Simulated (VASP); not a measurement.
**A vacancy on the Si site in a supercell of SiC (Moissanite 3C)**

How easily does a vacancy on the Si site form in SiC (Moissanite 3C)? The host is relaxed first, then a supercell is run with and without the defect. The start is a cell from a database of measured crystal structures.

Method: PBE; plane waves and PAW (Si, C), in the first sound run; inputs show where later runs differ, in VASP 6.6.1.

## (1) The host crystal

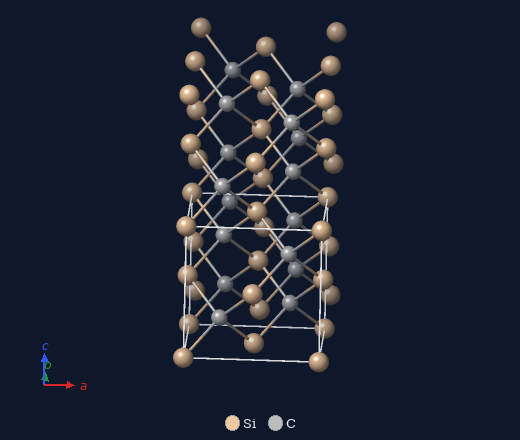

The cell as given, slightly off an axis (silicon light orange, carbon light grey). 1×2×2 cells are drawn. This picture shows the conventional cell, with its axes. Bonds to atoms that aren't drawn are left out. Some periodic images of atoms are drawn too.

As a file:

```cif
data_structure
_symmetry_space_group_name_H-M 'P 1'
_symmetry_Int_Tables_number 1
_cell_length_a 3.0816
_cell_length_b 3.0816
_cell_length_c 3.0816
_cell_angle_alpha 60.000
_cell_angle_beta 60.000
_cell_angle_gamma 60.000
_cell_volume 20.69
loop_
_atom_site_label
_atom_site_type_symbol
_atom_site_fract_x
_atom_site_fract_y
_atom_site_fract_z
_atom_site_occupancy
Si1 Si 0.00000 0.00000 0.00000 1
C2 C 0.75000 0.75000 0.75000 1
```

## (2) Relaxing the host crystal

First cell and atoms are relaxed at a raised cutoff, so that later runs start from this functional's own cell.

File INCAR:

```
SYSTEM = SiC
PREC = Accurate
ENCUT = 520
EDIFF = 1E-06
NELM = 120
ISMEAR = 0
SIGMA = 0.05
LREAL = .FALSE.
ALGO = Normal
GGA = PE
NBANDS = 10
LORBIT = 11
LWAVE = .FALSE.
LCHARG = .FALSE.
LASPH = .TRUE.
IBRION = 2
NSW = 40
ISIF = 3
EDIFFG = -0.02
POTIM = 0.4
```

File POSCAR:

```
SiC
1.0
    0.0000000000      2.1790000000      2.1790000000
    2.1790000000      0.0000000000      2.1790000000
    2.1790000000      2.1790000000      0.0000000000
Si C
1 1
Direct
    0.0000000000      0.0000000000      0.0000000000
    0.7500000000      0.7500000000      0.7500000000
```

File KPOINTS:

```
Automatic mesh
0
Gamma
5 5 5
0 0 0
```

The projector-augmented-wave data sets are Si and C (PBE family, release 64).

The run is started by

```console
> export OMP_NUM_THREADS=5
> mpirun -np 1 vasp_std
```

The log of the run:

```text
[banner, memory and clock lines left out]
running    1 mpi-ranks, on    1 nodes
 distrk:  each k-point on    1 cores,    1 groups
 distr:  one band on    1 cores,    1 groups
 Offloading initialized ...    1 GPUs detected
 POSCAR found type information on POSCAR SiC
 POSCAR found :  2 types and       2 ions
 LDA part: xc-table for (Slater+PW92), standard interpolation
 POSCAR, INCAR and KPOINTS ok, starting setup
 FFT: planning ... GRIDC
 FFT: planning ... GRID_SOFT
 FFT: planning ... GRID
 WAVECAR not read
 entering main loop
       N       E                     dE             d eps       ncg     rms          rms(c)
DAV:   1     0.214949936926E+01    0.21495E+01   -0.38248E+03   208   0.667E+02
DAV:   2    -0.163239113218E+02   -0.18473E+02   -0.17157E+02   260   0.103E+02
DAV:   3    -0.168981871708E+02   -0.57428E+00   -0.57306E+00   236   0.162E+01
DAV:   4    -0.169006424497E+02   -0.24553E-02   -0.24550E-02   224   0.132E+00
DAV:   5    -0.169006536671E+02   -0.11217E-04   -0.11218E-04   234   0.826E-02    0.883E+00
DAV:   6    -0.150841175050E+02    0.18165E+01   -0.67722E+00   208   0.126E+01    0.391E+00
DAV:   7    -0.150299480532E+02    0.54169E-01   -0.38253E-01   232   0.381E+00    0.179E+00
DAV:   8    -0.150222582242E+02    0.76898E-02   -0.20606E-02   200   0.105E+00    0.162E-01
DAV:   9    -0.150224450766E+02   -0.18685E-03   -0.13264E-03   248   0.228E-01    0.114E-01
DAV:  10    -0.150225603036E+02   -0.11523E-03   -0.22077E-04   222   0.986E-02    0.230E-02
DAV:  11    -0.150225617669E+02   -0.14633E-05   -0.37240E-05   216   0.334E-02    0.602E-03
DAV:  12    -0.150225622044E+02   -0.43753E-06   -0.14155E-06   110   0.836E-03
   1 F= -.15022562E+02 E0= -.15022562E+02  d E =-.150226E+02
 curvature:   0.00 expect dE= 0.000E+00 dE for cont linesearch  0.000E+00
 trial: gam= 0.00000 g(F)=  0.275E-47 g(S)=  0.107E-01 ort = 0.000E+00 (trialstep = 0.100E+01)
 search vector abs. value=  0.107E-01
 bond charge predicted
       N       E                     dE             d eps       ncg     rms          rms(c)
DAV:   1    -0.150280946150E+02   -0.55328E-02   -0.16037E-01   200   0.283E+00    0.445E-01
DAV:   2    -0.150252474114E+02    0.28472E-02   -0.69608E-03   200   0.469E-01    0.222E-01
DAV:   3    -0.150246397624E+02    0.60765E-03   -0.95809E-04   214   0.189E-01    0.617E-02
DAV:   4    -0.150245300890E+02    0.10967E-03   -0.15521E-04   204   0.619E-02    0.265E-02
DAV:   5    -0.150245267812E+02    0.33078E-05   -0.56358E-06   216   0.151E-02    0.165E-02
DAV:   6    -0.150245255079E+02    0.12733E-05   -0.59800E-07   104   0.555E-03    0.425E-03
DAV:   7    -0.150245257571E+02   -0.24918E-06   -0.11932E-07   106   0.219E-03
   2 F= -.15024526E+02 E0= -.15024526E+02  d E =-.196355E-02
 trial-energy change:   -0.001964  1 .order   -0.002068   -0.010741    0.006606
 step:   0.6106(harm=  0.6192)  dis= 0.00000  next Energy=   -15.025818 (dE=-0.326E-02)
 bond charge predicted
       N       E                     dE             d eps       ncg     rms          rms(c)
DAV:   1    -0.150263389747E+02   -0.18135E-02   -0.24526E-02   202   0.112E+00    0.174E-01
DAV:   2    -0.150259121176E+02    0.42686E-03   -0.10409E-03   204   0.182E-01    0.865E-02
DAV:   3    -0.150258231726E+02    0.88945E-04   -0.14854E-04   216   0.741E-02    0.234E-02
DAV:   4    -0.150258094034E+02    0.13769E-04   -0.23272E-05   206   0.240E-02    0.106E-02
DAV:   5    -0.150258096902E+02   -0.28672E-06   -0.83259E-07   108   0.593E-03
   3 F= -.15025810E+02 E0= -.15025810E+02  d E =-.324749E-02
 curvature:  -0.31 expect dE=-0.315E-07 dE for cont linesearch -0.315E-07
 trial: gam=-0.00307 g(F)=  0.696E-47 g(S)=  0.102E-06 ort = 0.331E-04 (trialstep = 0.922E+00)
 search vector abs. value=  0.101E-09
 reached required accuracy - stopping structural energy minimisation
```

Elapsed: 7.2 s, on 1 × NVIDIA H100 80GB HBM3, 81559 MiB with 1 MPI rank of AMD EPYC 7R13 (Zen 3), card shared with another run, shared host; peak memory 1.6 GiB.

Lines that name or quote the potential files are left out of all logs, and their timing lines are given in words.

OUTCAR, selected parts (step 2):

```text
ion  position               nearest neighbor table
   1  0.000  0.000  0.000-   2 1.89   2 1.89   2 1.89   2 1.89
   2  0.750  0.750  0.750-   1 1.89   1 1.89   1 1.89   1 1.89

  LATTYP: Found a face centered cubic cell.
 ALAT       =     4.3580000000

 Subroutine GETGRP returns: Found 24 space group operations
 (whereof 24 operations were pure point group operations)

The static configuration has the point symmetry T_d .

 Found     10 irreducible k-points:

   k-points           NKPTS =     10   k-points in BZ     NKDIM =     10   number of bands    NBANDS=     10

   dimension x,y,z NGX =    24 NGY =   24 NGZ =   24
   dimension x,y,z NGXF=    48 NGYF=   48 NGZF=   48

   ENCUT  =  520.0 eV  38.22 Ry    6.18 a.u.   5.73  5.73  5.73*2*pi/ulx,y,z

   NELECT =       8.0000    total number of electrons

 k-points in reciprocal lattice and weights: Automatic mesh
   0.00000000  0.00000000  0.00000000       0.008
   0.20000000  0.00000000  0.00000000       0.064
   0.40000000  0.00000000  0.00000000       0.064
   0.20000000  0.20000000  0.00000000       0.048
   0.40000000  0.20000000  0.00000000       0.192
  -0.40000000  0.20000000  0.00000000       0.192
  -0.20000000  0.20000000  0.00000000       0.096
   0.40000000  0.40000000  0.00000000       0.048
  -0.40000000  0.40000000  0.00000000       0.096
  -0.40000000  0.40000000  0.20000000       0.192

 average (electrostatic) potential at core
       1 -80.5809       2 -44.9524

 E-fermi :   8.1987

 k-point     1 :       0.0000    0.0000    0.0000
  band No.  band energies     occupation
      1      -7.3357      2.00000
      2       7.9580      2.00000
      3       7.9580      2.00000
      4       7.9580      2.00000
      5      14.0108      0.00000
      6      15.1429      0.00000
      7      15.1429      0.00000
      8      15.1429      0.00000
      9      22.3586      0.00000
    ...

 k-point     2 :       0.2000    0.0000    0.0000
  band No.  band energies     occupation
      1      -6.5720      2.00000
      2       4.8412      2.00000
      3       7.5177      2.00000
      4       7.5177      2.00000
      5      14.0165      0.00000
      6      15.7475      0.00000
      7      15.7475      0.00000
      8      16.5957      0.00000
      9      20.7649      0.00000
    ...

 k-point     3 :       0.4000    0.0000    0.0000
  band No.  band energies     occupation
      1      -4.5340      2.00000
      2       0.5191      2.00000
      3       6.9839      2.00000
      4       6.9839      2.00000
      5      13.3361      0.00000
      6      15.2683      0.00000
      7      15.2683      0.00000
      8      17.9048      0.00000
      9      23.4560      0.00000
    ...

  Total        0.0013260      0.0013260      0.0013260     -0.0000000     -0.0000000      0.0000000
  in kB        0.1011270      0.1011270      0.1011270     -0.0000000     -0.0000000      0.0000000
  external PRESSURE =       0.1011270 kB  Pullay stress =       0.0000000 kB

  energy-cutoff  :      520.00
  volume of cell :       21.01
      direct lattice vectors                 reciprocal lattice vectors
     0.000000000  2.190059734  2.190059734    -0.228304275  0.228304275  0.228304275
     2.190059734  0.000000000  2.190059734     0.228304275 -0.228304275  0.228304275
     2.190059734  2.190059734 -0.000000000     0.228304275  0.228304275 -0.228304275

 POSITION                                       TOTAL-FORCE (eV/Angst)
 -----------------------------------------------------------------------------------
      0.00000      0.00000      0.00000        -0.000000     -0.000000     -0.000000
      3.28509      3.28509      3.28509         0.000000      0.000000      0.000000
 -----------------------------------------------------------------------------------
    total drift:                               -0.000000     -0.000000     -0.000000

  FREE ENERGIE OF THE ION-ELECTRON SYSTEM (eV)
  ---------------------------------------------------
  free  energy   TOTEN  =       -15.0258096902 eV

  energy  without entropy=      -15.0258096902  energy(sigma->0) =      -15.02580969

 reached required accuracy - stopping structural energy minimisation

 total charge
# of ion       s       p       d       tot
------------------------------------------
    1        0.704   0.963   0.000   1.667
    2        0.833   1.700   0.000   2.533
--------------------------------------------------
tot          1.537   2.663   0.000   4.200

[... 3 further parts left out ...]
```

CONTCAR:

```
SiC
    1.000000000000000
     0.0000000000000000    2.1900597339406107    2.1900597339406107
     2.1900597339406107    0.0000000000000000    2.1900597339406107
     2.1900597339406107    2.1900597339406107   -0.0000000000000000
  Si              C
     1     1
Direct
     0.0000000000000000    0.0000000000000000    0.0000000000000000
     0.7500000000000000    0.7500000000000000    0.7500000000000000
```

The gap is read on the k-mesh alone, so it is an upper bound where the band edges lie off the mesh. The run keeps the 24 symmetry operations of its start, so it cannot find a distortion of lower symmetry.

Step by step:

| step | energy less that of the first step (eV) | largest force (eV/Å) | pressure (GPa) | volume (Å³) |
| --- | --- | --- | --- | --- |
| 1 | 0.0000 | 0.0000 | 3.34 | 20.69 |
| 2 | -0.0020 | 0.0000 | -2.00 | 21.21 |
| 3 | -0.0032 | 0.0000 | 0.01 | 21.01 |

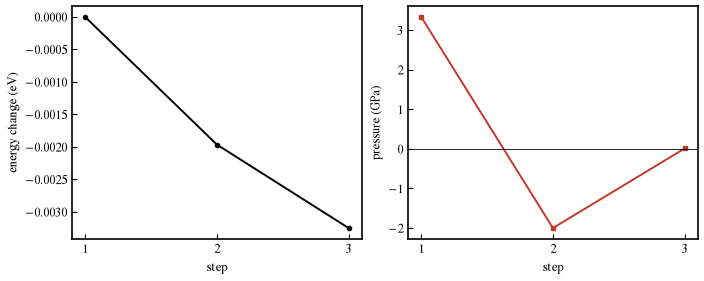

Energy and pressure along the relaxation.

| conventional cell, symmetrised | before | after | change |
| --- | --- | --- | --- |
| a (Å) | 4.358 | 4.380 | +0.5 % |
| b (Å) | 4.358 | 4.380 | +0.5 % |
| c (Å) | 4.358 | 4.380 | +0.5 % |
| volume (Å³/atom) | 10.35 | 10.50 | +1.5 % |

Final coordinates:

```
Si C
1.0
     0.00000    2.19006    2.19006
     2.19006    0.00000    2.19006
     2.19006    2.19006    0.00000
Si C
1 1
Direct
  0.00000 0.00000 0.00000
  0.75000 0.75000 0.75000
```

A gap read on the k-mesh alone can miss the band edges.

This step gave:

```
electronic cycles              : 24
electrons                      : 8
free energy (TOTEN)            : -15.03 eV
Fermi energy                   : 8.199 eV
metallic                       : no
gap on the k-mesh              : 1.815 eV
least direct gap on the k-mesh : 4.767 eV
```

The run ended after 3 ionic steps, 0.003 eV below its first step, once forces and stress met EDIFFG = -0.02.

(Part 1 of 17 ends here.)

[Lines on the potential files, build, host, timing and source positions are cut from VASP's logs without a mark.]

[Logs are printed without paths, hosts, clocks, repeated set-up lines and the standing remarks that a program may print on its own settings, such as how far it seeks lower states.]

[Hosts, paths, dates, database ids (printed as entryN), source tags and the programs' standing remarks are cut or masked in the printed files.]

[Runs that stopped without an error message from VASP are left out.]

[In band tables of VASP the shares of atoms and orbitals are scaled to a sum of 1 inside the atoms' spheres.]
